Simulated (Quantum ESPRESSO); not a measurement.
# NiS: exchange couplings by hand from total energies

Can a spin model with two couplings foretell the energy of a further order of NiS?

Program: Quantum ESPRESSO 7.5. Level of theory: PBE with U = 6 eV on Ni d (ortho-atomic projectors); plane waves with GBRV 1.5 PBE potentials, no spin-orbit coupling. Results are calculated unless marked as measured.

The database entry behind the starting cell differs from later determinations by our own check (about 0.4 % short), so it need not match the best structure at ambient conditions.

### Step 1. Set-up

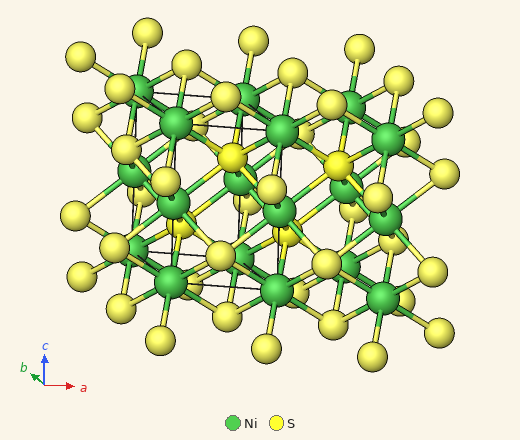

Start, viewed slightly off an axis; nickel green, sulfur yellow. 2×1×1 cells are drawn. Some periodic images of atoms are drawn too.

Coordinates:

```cif
data_structure
_symmetry_space_group_name_H-M 'P6_3/mmc'
_symmetry_Int_Tables_number 194
_cell_length_a 3.4250
_cell_length_b 3.4250
_cell_length_c 5.3400
_cell_angle_alpha 90.000
_cell_angle_beta 90.000
_cell_angle_gamma 120.000
_cell_volume 54.25
loop_
_atom_site_label
_atom_site_type_symbol
_atom_site_symmetry_multiplicity
_atom_site_Wyckoff_symbol
_atom_site_fract_x
_atom_site_fract_y
_atom_site_fract_z
_atom_site_occupancy
Ni1 Ni 2 a 0.00000 0.00000 0.00000 1
S1 S 2 c 0.33333 0.66667 0.25000 1
```

The cell comes from the Crystallography Open Database.

### Step 2. The parallel order

All energies count from this run.

Input file pw.in:

```
&CONTROL
  calculation = 'scf'
  prefix = 'pwscf'
  outdir = './tmp'
  pseudo_dir = './pseudo'
  disk_io = 'nowf'
/
&SYSTEM
  ibrav = 0
  celldm(1) = 8
  nat = 4
  ntyp = 2
  ecutwfc = 40
  ecutrho = 280
  nbnd = 35
  occupations = 'smearing'
  smearing = 'fd'
  degauss = 0.00367493
  nspin = 2
  starting_magnetization(1) = 0.1111
  starting_magnetization(2) = 0
/
&ELECTRONS
  conv_thr = 8d-09
  electron_maxstep = 150
  mixing_beta = 0.3
/
ATOMIC_SPECIES
Ni     58.6934 ni_pbe_v1.4.uspp.F.UPF
S      32.0600 s_pbe_v1.4.uspp.F.UPF
CELL_PARAMETERS alat
   0.8090389971054    0.0000000000000    0.0000000000000
  -0.4045194985527    0.7006483241546    0.0000000000000
   0.0000000000000    0.0000000000000    1.2613921881877
ATOMIC_POSITIONS crystal
Ni      0.0000000000    0.0000000000    0.0000000000
Ni      0.0000000000    0.0000000000    0.5000000000
S       0.3333333333    0.6666666667    0.2500000000
S       0.6666666667    0.3333333333    0.7500000000
K_POINTS automatic
8 8 4 0 0 0
HUBBARD {ortho-atomic}
U Ni-3d 6.0000
```

The run is started by

```console
OMP_NUM_THREADS=1 mpirun -n 4 pw.x -nk 4 -in pw.in > pw.out
```

The log of the run:

```text
Program PWSCF v.7.5 starts
     [... lines left out ...]
     number of atoms/cell      =            4
     [... lines left out ...]
     number of electrons       =        48.00
     number of Kohn-Sham states=           35
     kinetic-energy cutoff     =      40.0000  Ry
     charge density cutoff     =     280.0000  Ry
     scf convergence threshold =      8.0E-09
     [... lines left out ...]
     24 Sym. Ops., with inversion, found (12 have fractional translation)
     [... lines left out ...]
     number of k points=    30  Fermi-Dirac smearing, width (Ry)=  0.0037
     [... lines left out ...]
     iteration # 25     ecut=    40.00 Ry     beta= 0.30
     [... lines left out ...]
     Magnetic moment per site  (integrated on atomic sphere of radius R)
     atom   1 (R=0.232)  charge= 16.3126  magn=  1.5552
     atom   2 (R=0.232)  charge= 16.3126  magn=  1.5552
     atom   3 (R=0.232)  charge=  4.1661  magn=  0.2715
     atom   4 (R=0.232)  charge=  4.1661  magn=  0.2715
     [... lines left out ...]
     Tr[ns(  1)] (up, down, total) =   4.94586  3.42735  8.37322
     [... lines left out ...]
     Tr[ns(  2)] (up, down, total) =   4.94586  3.42735  8.37322
     [... lines left out ...]
     the Fermi energy is    12.9726 ev
!    total energy              =    -734.45915329 Ry
     estimated scf accuracy    <          2.3E-09 Ry
     smearing contrib. (-TS)   =      -0.00052373 Ry
     [... lines left out ...]
     total magnetization       =     3.89 Bohr mag/cell
     absolute magnetization    =     3.91 Bohr mag/cell
     convergence has been achieved in  25 iterations
   JOB DONE.
```

The job ended after 39 s (4 MPI ranks of Arm Neoverse V2, shared host; peak memory 0.41 GiB).

Spin moment in the atom's sphere by atom:

```csv
atom,spin moment in the atom's sphere (μB)
Ni1,1.56
Ni2,1.56
S3,0.27
S4,0.27
```

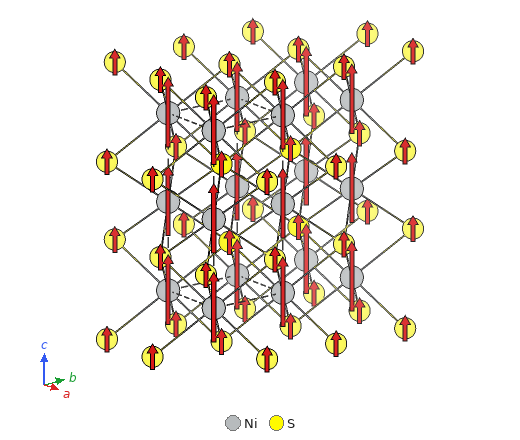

Spin moment in the atom's sphere as arrows, the longest 1.56 μB. Up and down stand for the sign. Arrows give size and sign along the axis of quantisation, drawn up and down the page. Each arrow also spans its atom, so small moments look longer than they are. 1×2×1 cells are drawn. Some periodic images of atoms are drawn too.

This step gave:

| Property | Result |
| --- | --- |
| smearing term TS | 0.007126 eV |
| magnetization | 3.891 μB |
| absolute magnetization | 3.909 μB |
| final state | ferromagnetic |

### Step 3. The orders used for the fit

The other orders were run with the same settings, on meshes that hold the same points. Free energies are divided by the number of Ni atoms; q is in fractions of the reciprocal vectors of the first run's cell.

```csv
order,atoms,mesh,free energy (eV),eV per Ni,largest moment (μB)
F ++,4,8×8×4,-9992.8259,-4996.4129,1.56
"AF q=(0,1/2,0) +--+",8,8×4×4,-19986.2624,-4996.5656,1.47
"AF q=(0,0,1/2) +-+-",8,8×8×2,-19986.3236,-4996.5809,1.45
```

### Step 4. Counting neighbours

With E = −Σ J e_i·e_j over ordered pairs of unit vectors, turning a neighbour from parallel to opposed costs 2J a Ni atom. So an order lies 2 Σ n J over the parallel one, n being the opposed neighbours in each shell.

```csv
shell,distance (Å),neighbours,"opposed in AF q=(0,1/2,0) +--+","opposed in AF q=(0,0,1/2) +-+-","opposed in AF q=(0,1/2,0) +-+-",opposed in AF +-
J1,2.67,2,2,1,0,2
J2,3.42,6,4,0,4,0
J3,4.34,12,4,6,8,12
```

Only J1 and J2 are kept.

### Step 5. Solving

```
2 × 2 × J1 + 2 × 4 × J2 = -152.7 meV    (AF q=(0,1/2,0) +--+)
2 × 1 × J1 = -168.0 meV    (AF q=(0,0,1/2) +-+-)
J1 = -84.00 meV
J2 = +22.91 meV
```

### Step 6. The test

The couplings now give the orders that were left out:

```
2 × 4 × (+22.91) = +183.3 meV    (AF q=(0,1/2,0) +-+-)
2 × 2 × (-84.00) = -336.0 meV    (AF +-)
```

The runs themselves:

```csv
order,atoms,mesh,free energy (eV),eV per Ni,largest moment (μB),over the parallel order (meV),foretold (meV)
"AF q=(0,1/2,0) +-+-",8,8×4×4,-19986.2207,-4996.5552,1.43,-142.2,+183.3
AF +-,4,8×8×4,-9993.3528,-4996.6764,1.38,-263.5,-336.0
```

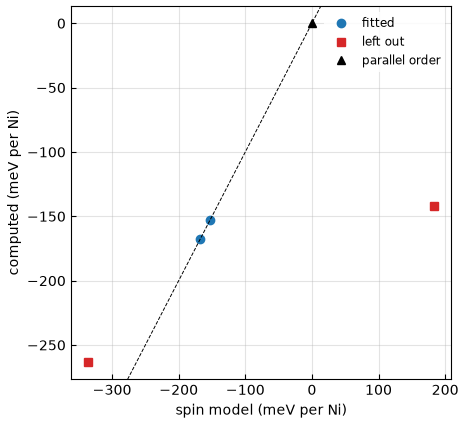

Computed energies of the orders against the model; the dashed line marks agreement.

### Step 7. What came out

```yaml
j1_ni_ni_at_2p67_a: -84 meV
j2_ni_ni_at_3p42_a: 22.9 meV
largest_miss_on_the_orders_left_out: 325 meV
```

**Reading.** The model misses the 2 orders left out by 325 meV at most, 124 % of the largest energy difference, so it fails: these couplings alone don't describe the crystal. The largest moment changes by 11 % between the orders. Shells that were dropped are folded into the couplings or show in the miss.

[Logs and program files are shortened in this print: banners, set-up blocks, solver, clock and traceback lines can be left out without a mark of their own.]

[Logs are printed without paths, hosts, clocks, repeated set-up lines and the standing remarks that a program may print on its own settings, such as how far it seeks lower states.]

[Hosts, paths, dates, database ids (printed as entryN), source tags and the programs' standing remarks are cut or masked in the printed files.]

[Where a cell is said to come from a database of computed structures, the database is the Materials Project.]
